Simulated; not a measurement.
# The substitutional impurity P_Br in KBr (Fm-3m) at charge −2

Aim: the structure, spin and electronic states of P_Br in KBr (Fm-3m) with charge −2. The model is a cell of 64 host atoms with 1 Br taken out and 1 P put in.

Calculated with an electronic-structure code; plane-wave PAW DFT, PBE; relaxation and single points of a defect supercell at fixed charge in a uniform background.

## (1) The starting structure

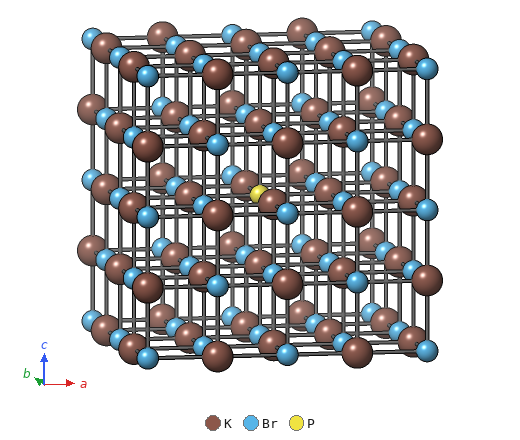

The cell as given, slightly off an axis (potassium brown, bromine blue, phosphorus yellow). Some periodic images of atoms are drawn too.

The cell holds 64 atoms: 32 K, 31 Br and 1 P. Its edges and angles: a = 13.402 Å, b = 13.402 Å, c = 13.402 Å, α = 90.0°, β = 90.0°, γ = 90.0°. It derives from KBr (space group Fm-3m). Nearest the centre at fractional (0.250, 0.500, 0.500): P31 at 0.00 Å, K28 at 3.35 Å, K27 at 3.35 Å, K12 at 3.35 Å, K19 at 3.35 Å, K25 at 3.35 Å, K57 at 3.35 Å, Br24 at 4.74 Å. The cell carries charge −2.

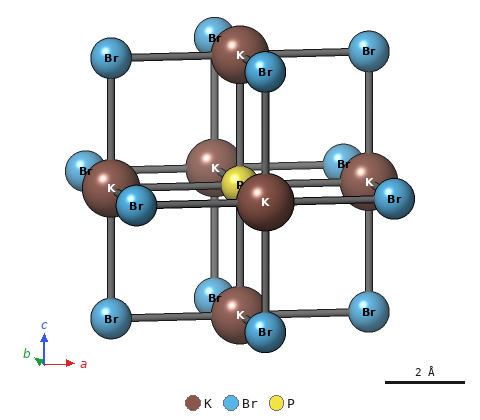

The atoms within 5 Å of the centre.

Coordinates:

```xyz
64
Lattice="13.4017 0.0000 0.0000 0.0000 13.4017 0.0000 0.0000 0.0000 13.4017" Properties=species:S:1:pos:R:3 pbc="T T T"
K     0.0000    0.0000    0.0000
K     0.0000    3.3504    3.3504
K     3.3504    0.0000    3.3504
K     3.3504    3.3504    0.0000
Br    0.0000    0.0000    3.3504
Br    0.0000    3.3504    0.0000
Br    3.3504    0.0000    0.0000
Br    3.3504    3.3504    3.3504
K     0.0000    0.0000    6.7009
K     0.0000    3.3504   10.0513
K     3.3504    0.0000   10.0513
K     3.3504    3.3504    6.7009
Br    0.0000    0.0000   10.0513
Br    0.0000    3.3504    6.7009
Br    3.3504    0.0000    6.7009
Br    3.3504    3.3504   10.0513
K     0.0000    6.7009    0.0000
K     0.0000   10.0513    3.3504
K     3.3504    6.7009    3.3504
K     3.3504   10.0513    0.0000
Br    0.0000    6.7009    3.3504
Br    0.0000   10.0513    0.0000
Br    3.3504    6.7009    0.0000
Br    3.3504   10.0513    3.3504
K     0.0000    6.7009    6.7009
K     0.0000   10.0513   10.0513
K     3.3504    6.7009   10.0513
K     3.3504   10.0513    6.7009
Br    0.0000    6.7009   10.0513
Br    0.0000   10.0513    6.7009
P     3.3504    6.7009    6.7009
Br    3.3504   10.0513   10.0513
K     6.7009    0.0000    0.0000
K     6.7009    3.3504    3.3504
K    10.0513    0.0000    3.3504
K    10.0513    3.3504    0.0000
Br    6.7009    0.0000    3.3504
Br    6.7009    3.3504    0.0000
Br   10.0513    0.0000    0.0000
Br   10.0513    3.3504    3.3504
K     6.7009    0.0000    6.7009
K     6.7009    3.3504   10.0513
K    10.0513    0.0000   10.0513
K    10.0513    3.3504    6.7009
Br    6.7009    0.0000   10.0513
Br    6.7009    3.3504    6.7009
Br   10.0513    0.0000    6.7009
Br   10.0513    3.3504   10.0513
K     6.7009    6.7009    0.0000
K     6.7009   10.0513    3.3504
K    10.0513    6.7009    3.3504
K    10.0513   10.0513    0.0000
Br    6.7009    6.7009    3.3504
Br    6.7009   10.0513    0.0000
Br   10.0513    6.7009    0.0000
Br   10.0513   10.0513    3.3504
K     6.7009    6.7009    6.7009
K     6.7009   10.0513   10.0513
K    10.0513    6.7009   10.0513
K    10.0513   10.0513    6.7009
Br    6.7009    6.7009   10.0513
Br    6.7009   10.0513    6.7009
Br   10.0513    6.7009    6.7009
Br   10.0513   10.0513   10.0513
```

The host's dielectric constants go in as inputs: 2.50 for the electrons alone, 5.66 with the ions, from a response run on this crystal (DFPT, PBE) at that run's own cell.

The cell's shortest repeat is 13.4 Å.

## (2) Relaxing the atoms, PBE

Random displacements of about 0.03 Å break the site symmetry at the start, so that the relaxation can reach a distorted minimum if there is one. Forces are taken at the zone centre alone. The cell holds 2 electrons more than the neutral one, with a uniform background that keeps it neutral on the whole.

File qm2.relax_smeared/input.yaml:

```yaml
crystal:
  lattice:
    - [6.70085131, 0.0, 0.0]
    - [0.0, 6.70085131, 0.0]
    - [0.0, 0.0, 6.70085131]
  atoms:
    - { symbol: K, position: [0.0, 0.0, 0.0] }
    - { symbol: K, position: [0.0, 0.5, 0.5] }
    - { symbol: K, position: [0.5, 0.0, 0.5] }
    - { symbol: K, position: [0.5, 0.5, 0.0] }
    - { symbol: Br, position: [0.0, 0.0, 0.5] }
    - { symbol: Br, position: [0.0, 0.5, 0.0] }
    - { symbol: Br, position: [0.5, 0.0, 0.0] }
    - { symbol: Br, position: [0.5, 0.5, 0.5] }
  supercell: [2, 2, 2]
  defects: [{ substitution: { at: 30, symbol: P } }]
total_charge: -2
basis:
  ecutwfc: 420
  xc_grid: 2
hamiltonian:
  xc: pbe
  pseudopotentials: { kind: paw, paw: { folder: soft_1 } }
kpoints:
  mp_grid: { grid: [1, 1, 1] }
scf:
  occupations: { method: fermi_dirac, width: 0.01 }
  max_iter: 100
output:
  forces: true
  charged_corrections: { epsilon: 2.5, static_epsilon: 5.66 }
relax:
  f_tol: 0.008
  max_steps: 80
  random_displacement: { amplitude: 0.03, seed: 5 }
checkpoint:
  write: "../qm2.relax_smeared.run"
  compress: false
  write_wavefunctions: true
  write_every: 100000
```

Launch:

```
> dft run input.yaml --threads 4 --pin off --max-ram 7536MiB --backend cpu --events-out ev --progress --plain --runs-dir out
```

Numbers of over 12 decimals in the logs are rounded to 6 here.

What it wrote:

```text
[... repeated set-up lines and file paths are left out, and long positions are rounded to six places ...]
Engine: dft, aarch64-unknown-linux-gnu
Pseudopotentials: kind: paw
Pseudopotential: K, paw, valence charge 9, recommended cutoff 420 eV (normal), soft_1/K.paw
Pseudopotential: Br, paw, valence charge 7, recommended cutoff 420 eV (normal), soft_1/Br.paw
Pseudopotential: P, paw, valence charge 5, recommended cutoff 420 eV (normal), soft_1/P.paw
Functional definition: PBE
  parameter kappa = 0.804
  parameter beta = 0.066725
  exchange = pbe_x(kappa = kappa, mu = beta*pi^2/3)
  correlation = pbe_c(beta = beta)
Crystal: 64 atoms, lattice volume = 2407.021 Å³
Basis set: ecut = 420 eV, 47089 PW (Γ), exchange–correlation on 180×180×180 points (8 copies of the dense FFT grid, shifted against one another)
Bands: 320, of which v1, the nominal top of the filled ones, is band 256 counted from 1 (255 counted from 0)
Symmetry: 1 space group operations
k-points: 1
Non-local potential: K, projectors of the file, l = 0: 3, l = 1: 2, l = 2: 2
Non-local potential: Br, projectors of the file, l = 0: 2, l = 1: 2, l = 2: 2
Non-local potential: P, projectors of the file, l = 0: 2, l = 1: 2, l = 2: 1
PAW form: soft (Blöchl's): semilocal exchange-correlation on the pseudo side does not see the compensation charge
PAW one-centre angular grid: K, 110 points (default); XC on 64 Gauss nodes
PAW one-centre angular grid: Br, 110 points (default); XC on 64 Gauss nodes
PAW one-centre angular grid: P, 110 points (default); XC on 64 Gauss nodes
Initial density: superposition of atomic densities (chi_scale 0.1, normalization cell, long waves kept (reshape's long-wave potential 0.22 eV rms))
Initial wavefunctions: pseudopotential atomic-orbital guess
Functional: x = pbe(κ = 0.804, μ = 0.219515), c = pbe(β = 0.066725)
SCF iter   1: F=—  HF=-136370.368109 eV  |F-HF|=—  |Δ(HF+E_count)|=         —  Δρ=3.49e-2  dr2=7.10e1  ethr=3.10e-3  ⟨swp⟩=8.0  Hψ=1444  notcnv=0  defer=18
preconditioner: auto → Resta (q_TF=auto, 2.108 Å⁻¹)  ε∞=2.4  [insulator: Δε(μ)=3.025 eV  Ē_g=13.678 eV  σ=0.010 eV  W_gap=1.00  n_scr=388 (ndim 8)  ℏωp=16.0 eV  f_vac=0.000  D(μ)=0.00/eV (n_scr^D=0)  ε∞_Penn≈2.4]
SCF iter   2: F=—  HF=-136345.417939 eV  |F-HF|=—  |Δ(HF+E_count)|=    2.50e1  Δρ=1.11e-2  dr2=7.94e0  ethr=3.10e-3  ⟨swp⟩=3.0  Hψ=639  notcnv=0  defer=58
SCF iter   3: F=—  HF=-136343.736688 eV  |F-HF|=—  |Δ(HF+E_count)|=    1.68e0  Δρ=8.34e-3  dr2=1.02e1  ethr=1.55e-3  ⟨swp⟩=4.0  Hψ=960  notcnv=0  defer=54
SCF iter   4: F=—  HF=-136345.354782 eV  |F-HF|=—  |Δ(HF+E_count)|=    1.62e0  Δρ=9.08e-3  dr2=9.93e0  ethr=1.55e-3  ⟨swp⟩=3.0  Hψ=488  notcnv=0  defer=54
SCF iter   5: F=—  HF=-136344.132197 eV  |F-HF|=—  |Δ(HF+E_count)|=    1.22e0  Δρ=5.49e-3  dr2=5.55e0  ethr=1.55e-3  ⟨swp⟩=2.0  Hψ=465  notcnv=0  defer=54
SCF iter   6: F=—  HF=-136343.379375 eV  |F-HF|=—  |Δ(HF+E_count)|=   7.53e-1  Δρ=3.56e-3  dr2=2.84e0  ethr=1.08e-3  ⟨swp⟩=2.0  Hψ=377  notcnv=0  defer=58
SCF iter   7: F=—  HF=-136342.974763 eV  |F-HF|=—  |Δ(HF+E_count)|=   4.05e-1  Δρ=2.33e-3  dr2=1.36e0  ethr=5.56e-4  ⟨swp⟩=2.0  Hψ=369  notcnv=0  defer=58
SCF iter   8: F=—  HF=-136343.612648 eV  |F-HF|=—  |Δ(HF+E_count)|=   6.38e-1  Δρ=5.98e-3  dr2=8.58e0  ethr=2.66e-4  ⟨swp⟩=4.0  Hψ=393  notcnv=0  defer=54  recentre
SCF iter   9: F=—  HF=-136343.525424 eV  |F-HF|=—  |Δ(HF+E_count)|=   8.72e-2  Δρ=5.88e-3  dr2=8.27e0  ethr=2.66e-4  ⟨swp⟩=1.0  Hψ=368  notcnv=0  defer=54
SCF iter  10: F=—  HF=-136342.932182 eV  |F-HF|=—  |Δ(HF+E_count)|=   5.93e-1  Δρ=2.12e-3  dr2=1.10e0  ethr=2.66e-4  ⟨swp⟩=3.0  Hψ=380  notcnv=0  defer=54
SCF iter  11: F=—  HF=-136342.934782 eV  |F-HF|=—  |Δ(HF+E_count)|=   2.60e-3  Δρ=5.28e-3  dr2=5.56e0  ethr=2.16e-4  ⟨swp⟩=1.0  Hψ=368  notcnv=0  defer=54  recentre
SCF iter  12: F=—  HF=-136342.953731 eV  |F-HF|=—  |Δ(HF+E_count)|=   1.89e-2  Δρ=5.43e-3  dr2=6.04e0  ethr=2.16e-4  ⟨swp⟩=1.0  Hψ=266  notcnv=0  defer=54
SCF iter  13: F=—  HF=-136342.895719 eV  |F-HF|=—  |Δ(HF+E_count)|=   5.80e-2  Δρ=1.44e-3  dr2=4.40e-1  ethr=2.16e-4  ⟨swp⟩=2.0  Hψ=267  notcnv=0  defer=54
SCF iter  14: F=—  HF=-136343.012880 eV  |F-HF|=—  |Δ(HF+E_count)|=   1.17e-1  Δρ=5.38e-3  dr2=6.36e0  ethr=8.59e-5  ⟨swp⟩=1.0  Hψ=368  notcnv=0  defer=54  recentre
SCF iter  15: F=—  HF=-136342.985554 eV  |F-HF|=—  |Δ(HF+E_count)|=   2.73e-2  Δρ=5.24e-3  dr2=6.23e0  ethr=8.59e-5  ⟨swp⟩=1.0  Hψ=266  notcnv=0  defer=54
SCF iter  16: F=—  HF=-136342.919308 eV  |F-HF|=—  |Δ(HF+E_count)|=   6.62e-2  Δρ=4.91e-3  dr2=4.57e0  ethr=8.59e-5  ⟨swp⟩=1.0  Hψ=266  notcnv=0  defer=54
SCF iter  17: F=—  HF=-136342.911104 eV  |F-HF|=—  |Δ(HF+E_count)|=   8.20e-3  Δρ=4.42e-3  dr2=3.75e0  ethr=8.59e-5  ⟨swp⟩=1.0  Hψ=266  notcnv=0  defer=54
SCF iter  18: F=—  HF=-136342.888897 eV  |F-HF|=—  |Δ(HF+E_count)|=   2.22e-2  Δρ=1.62e-3  dr2=3.11e-1  ethr=8.59e-5  ⟨swp⟩=1.0  Hψ=266  notcnv=0  defer=54
SCF iter  19: F=—  HF=-136342.888868 eV  |F-HF|=—  |Δ(HF+E_count)|=   2.92e-5  Δρ=1.66e-3  dr2=3.76e-1  ethr=6.08e-5  ⟨swp⟩=1.0  Hψ=266  notcnv=0  defer=54
SCF iter  20: F=—  HF=-136342.892990 eV  |F-HF|=—  |Δ(HF+E_count)|=   4.12e-3  Δρ=2.41e-3  dr2=1.42e0  ethr=6.08e-5  ⟨swp⟩=1.0  Hψ=266  notcnv=0  defer=54  recentre
SCF iter  21: F=—  HF=-136342.886549 eV  |F-HF|=—  |Δ(HF+E_count)|=   6.44e-3  Δρ=7.55e-4  dr2=4.67e-2  ethr=6.08e-5  ⟨swp⟩=1.0  Hψ=368  notcnv=0  defer=54
SCF iter  22: F=—  HF=-136342.885145 eV  |F-HF|=—  |Δ(HF+E_count)|=   1.40e-3  Δρ=4.71e-4  dr2=1.16e-2  ethr=9.13e-6  ⟨swp⟩=1.0  Hψ=266  notcnv=0  defer=54
SCF iter  23: F=—  HF=-136342.885069 eV  |F-HF|=—  |Δ(HF+E_count)|=   7.57e-5  Δρ=4.00e-4  dr2=3.55e-2  ethr=2.26e-6  ⟨swp⟩=1.0  Hψ=266  notcnv=0  defer=54  recentre
SCF iter  24: F=—  HF=-136342.884863 eV  |F-HF|=—  |Δ(HF+E_count)|=   2.07e-4  Δρ=1.84e-4  dr2=1.32e-3  ethr=2.26e-6  ⟨swp⟩=1.0  Hψ=266  notcnv=0  defer=54
SCF iter  25: F=—  HF=-136342.884780 eV  |F-HF|=—  |Δ(HF+E_count)|=   8.30e-5  Δρ=8.56e-5  dr2=6.16e-4  ethr=2.58e-7  ⟨swp⟩=1.0  Hψ=266  notcnv=0  defer=54
SCF iter  26: F=—  HF=-136342.884775 eV  |F-HF|=—  |Δ(HF+E_count)|=   4.97e-6  Δρ=5.90e-5  dr2=2.64e-4  ethr=1.20e-7  ⟨swp⟩=2.0  Hψ=361  notcnv=0  defer=54
SCF iter  27: F=—  HF=-136342.884770 eV  |F-HF|=—  |Δ(HF+E_count)|=   4.44e-6  Δρ=2.47e-5  dr2=1.89e-5  ethr=5.16e-8  ⟨swp⟩=1.0  Hψ=266  notcnv=0  defer=54
SCF iter  28: F=—  HF=-136342.884771 eV  |F-HF|=—  |Δ(HF+E_count)|=   4.09e-7  Δρ=2.24e-5  dr2=6.90e-5  ethr=3.69e-9  ⟨swp⟩=2.0  Hψ=363  notcnv=0  defer=54
SCF iter  29: F=—  HF=-136342.884770 eV  |F-HF|=—  |Δ(HF+E_count)|=   5.29e-7  Δρ=1.24e-5  dr2=1.10e-5  ethr=3.69e-9  ⟨swp⟩=2.0  Hψ=363  notcnv=0  defer=54
SCF iter  30: F=—  HF=-136342.884770 eV  |F-HF|=—  |Δ(HF+E_count)|=   1.89e-7  Δρ=4.20e-6  dr2=1.85e-6  ethr=2.15e-9  ⟨swp⟩=1.0  Hψ=266  notcnv=0  defer=54
SCF iter  31: F=-136342.884770 eV  HF=-136342.884770 eV  |F-HF|=5.03e-8  |Δ(HF+E_count)|=   2.08e-8  Δρ=1.13e-6  dr2=9.05e-8  ethr=3.13e-10  ⟨swp⟩=3.0  Hψ=645  notcnv=0
SCF 1 converged in 31 iterations: F = -136342.884770 eV  dr2 = 9.05e-8
  greatest PAW one-centre occupation: 0.988 electrons in one spin orbital (limit 2), on the K atom at site 56 (counted from 0), in its partial waves of l = 0
relax step   1: F+E_penalty+E_count = -136342.88476989 eV  Δ(F+E_penalty+E_count) = +0.000e0 eV  max|allowed force component| = 5.472e-1 eV/Å  Δτ_max = 0.0000 Å  (31 SCF iters, dr2 threshold 1.60e-6 eV, accepted)
[... the SCF cycles and remarks between the steps are left out from here to the last step ...]
relax step   2: F+E_penalty+E_count = -136343.59424955 eV  Δ(F+E_penalty+E_count) = -7.095e-1 eV  max|allowed force component| = 2.918e-1 eV/Å  Δτ_max = 0.1705 Å  (15 SCF iters, dr2 threshold 1.87e-5 eV, accepted)
relax step   3: F+E_penalty+E_count = -136343.72449655 eV  Δ(F+E_penalty+E_count) = -1.302e-1 eV  max|allowed force component| = 1.291e-1 eV/Å  Δτ_max = 0.1536 Å  (6 SCF iters, dr2 threshold 5.32e-6 eV, accepted)
relax step   4: F+E_penalty+E_count = -136343.80682175 eV  Δ(F+E_penalty+E_count) = -8.233e-2 eV  max|allowed force component| = 3.800e-2 eV/Å  Δτ_max = 0.0688 Å  (6 SCF iters, dr2 threshold 3.27e-6 eV, accepted)
relax step   5: F+E_penalty+E_count = -136343.80861569 eV  Δ(F+E_penalty+E_count) = -1.794e-3 eV  max|allowed force component| = 1.093e-2 eV/Å  Δτ_max = 0.0228 Å  (6 SCF iters, dr2 threshold 1.25e-7 eV, accepted)
SCF iter   1: F=—  HF=-136343.808747 eV  |F-HF|=—  |Δ(HF+E_count)|=         —  Δρ=9.21e-5  dr2=4.22e-4  ethr=1.14e-6  ⟨swp⟩=5.0  Hψ=642  notcnv=0  defer=54
SCF iter   2: F=—  HF=-136343.808627 eV  |F-HF|=—  |Δ(HF+E_count)|=   1.20e-4  Δρ=3.27e-5  dr2=3.19e-5  ethr=8.25e-8  ⟨swp⟩=2.0  Hψ=483  notcnv=0  defer=54
SCF iter   3: F=—  HF=-136343.808799 eV  |F-HF|=—  |Δ(HF+E_count)|=   1.72e-4  Δρ=1.47e-5  dr2=5.80e-6  ethr=6.22e-9  ⟨swp⟩=2.0  Hψ=522  notcnv=0  defer=54
SCF iter   4: F=—  HF=-136343.808799 eV  |F-HF|=—  |Δ(HF+E_count)|=   1.17e-7  Δρ=4.36e-6  dr2=4.78e-7  ethr=1.13e-9  ⟨swp⟩=3.0  Hψ=439  notcnv=0  defer=54
SCF iter   5: F=-136343.808799 eV  HF=-136343.808799 eV  |F-HF|=1.46e-8  |Δ(HF+E_count)|=   1.64e-7  Δρ=8.21e-7  dr2=2.76e-8  ethr=1.25e-11  ⟨swp⟩=5.0  Hψ=1062  notcnv=0
SCF 6 converged in 5 iterations: F = -136343.808799 eV  dr2 = 2.76e-8
relax step   6: F+E_penalty+E_count = -136343.80879938 eV  Δ(F+E_penalty+E_count) = -1.837e-4 eV  max|allowed force component| = 1.029e-3 eV/Å  Δτ_max = 0.0044 Å  (5 SCF iters, accepted)
NSCF: frozen V_eff on 1 k-points
the search or the solves at the SCF's close seem to have found levels that the self-consistency loop had missed (the run counts 1). By its estimate they hold under 1e-12 electrons; where the run keeps them, the occupations were computed again with them
SCF converged after 5 iterations
Free energy (F): -136343.808799 eV
Harris-Foulkes:  -136343.808799 eV  (|F-HF|=1.46e-8)
Internal energy: -136343.808798 eV  (E = F + TS)
E sigma→0 (E₀):  -136343.808799 eV
Entropy (-TS):   -0.000001 eV (-0.000 meV/atom)
Fermi energy:    4.880508 eV
--- Per-component energies (eV) ---
  E_band       = -4419.476640
  E_kinetic    = 12338.700879
  E_local      = -26747.325129  (includes V_loc(G=0)·N_el)
  E_nonlocal   = 2030.779599
  E_hartree    = 8919.136268
  E_xc         = -10548.895673
  E_vxc        = -8776.047453  (∫ρ·V_xc dr)
  E_paw        = -97305.680622  (= ΣΔE_a)
  E_vpaw       = -1103.856979  (= ΣTr[D̂ρ^β])
  E_aug_tail   = -0.000188  (compensation charges beyond the density's cutoff)
  E_ewald      = -25030.523931
  E_smearing   = -0.000001  (= −TS)
  E_closure    = -0.000000  (closes the sum)
  E_deformation_potential = -17.911840  (in the stress; not in F)
  Σ components = -136343.808799   (vs F -136343.808799, Δ=0.00e0)
--- Forces (eV/Å), atoms counted from 1 ---
  atom   1  K      0.00021019    -0.00007961     0.00003081
  atom   2  K     -0.00001378    -0.00006909     0.00014431
  [... 9 atoms left out ...]
  atom  12  K     -0.00001743    -0.00082900     0.00014175
  [... 1 atom left out ...]
  atom  14  Br     0.00018501     0.00020835     0.00014561
  [... 4 atoms left out ...]
  atom  19  K      0.00001909    -0.00007254    -0.00102628
  [... 4 atoms left out ...]
  atom  24  Br    -0.00007693    -0.00005403     0.00016879
  atom  25  K     -0.00092630     0.00006402     0.00006817
  [... 1 atom left out ...]
  atom  27  K     -0.00005862     0.00000591     0.00102866
  atom  28  K      0.00003205     0.00097247    -0.00012522
  [... 1 atom left out ...]
  atom  30  Br     0.00008522    -0.00010765    -0.00001217
  atom  31  P     -0.00008206     0.00025882     0.00019094
  [... 25 atoms left out ...]
  atom  57  K      0.00100053    -0.00007721    -0.00004877
  [... 7 atoms left out ...]
  max |Σ_I F_I| component: 2.26e-5 eV/Å
--- Charged-cell corrections in eV (Makov–Payne, q = -2.000 e, ε = 5.660) ---
  F (periodic)     = -136343.808799  (uncorrected; the corrections below are reported, never added to it)
  E_corr1          = +1.077235  (monopole, q²α_M/2εL)
  F Makov-Payne    = -136342.731565  (F + E_corr1; no measured alignment; for a localised charge, not one spread in a band: unchecked)
  no potential alignment in this run, which stands beside a crystal: run the host's input off dft write-host-input, and read the two finished runs by dft place-levels (neither reads a slab, a wire or a sheet, whose cell leaves a vacuum)
--- Band table (eV) ---
  k-point 0: bands = ["-27.3819", "-27.3806", "-27.3806", "-27.3805", [... 312 left out ...] "8.3576", "8.3576", "8.7374", "8.7513"]
--- Relaxed structure (6 steps of the walk, 6 accepted, 0 SCFs on fresh bases) ---
  F+E_penalty+E_count = -136343.80879938 eV   max|allowed force component| = 1.029e-3 eV/Å
  atoms:
    - { symbol: K, position: [0.001583, 4.407247870257253e-5, -0.000232] }
    - { symbol: K, position: [0.003639, 0.253582, 0.253292] }
    [... 9 atoms left out ...]
    - { symbol: K, position: [0.250078, 0.270517, 0.499721] }
    [... 1 atom left out ...]
    - { symbol: Br, position: [-0.008362, 0.241564, 0.499730] }
    [... 4 atoms left out ...]
    - { symbol: K, position: [0.250083, 0.500009, 0.270284] }
    [... 4 atoms left out ...]
    - { symbol: Br, position: [0.250085, 0.758429, 0.241335] }
    - { symbol: K, position: [0.020622, 0.499993, 0.499748] }
    [... 1 atom left out ...]
    - { symbol: K, position: [0.250085, 0.499996, 0.729196] }
    - { symbol: K, position: [0.250076, 0.729438, 0.499777] }
    [... 1 atom left out ...]
    - { symbol: Br, position: [-0.008346, 0.758428, 0.499784] }
    - { symbol: P, position: [0.250081, 0.499972, 0.499735] }
    [... 25 atoms left out ...]
    - { symbol: K, position: [0.479537, 0.500012, 0.499778] }
    [... 7 atoms left out ...]
```

It took 1.7 min on 4 threads of Arm Neoverse V2, shared host; peak memory 2.4 GiB; 6.4 min of CPU time.

(Part 1 of 2 ends here.)

[Logs are printed without paths, hosts, clocks, repeated set-up lines and the standing remarks that a program may print on its own settings, such as how far it seeks lower states.]

[Hosts, paths, dates, database ids (printed as entryN), source tags and the programs' standing remarks are cut or masked in the printed files.]

[A defect's name tells the site on which it was built; relaxed atoms can leave that site.]

[For some hosts the program warned that the k-mesh of the response run may be too coarse for force constants and the static dielectric constant; such warnings are not shown here.]
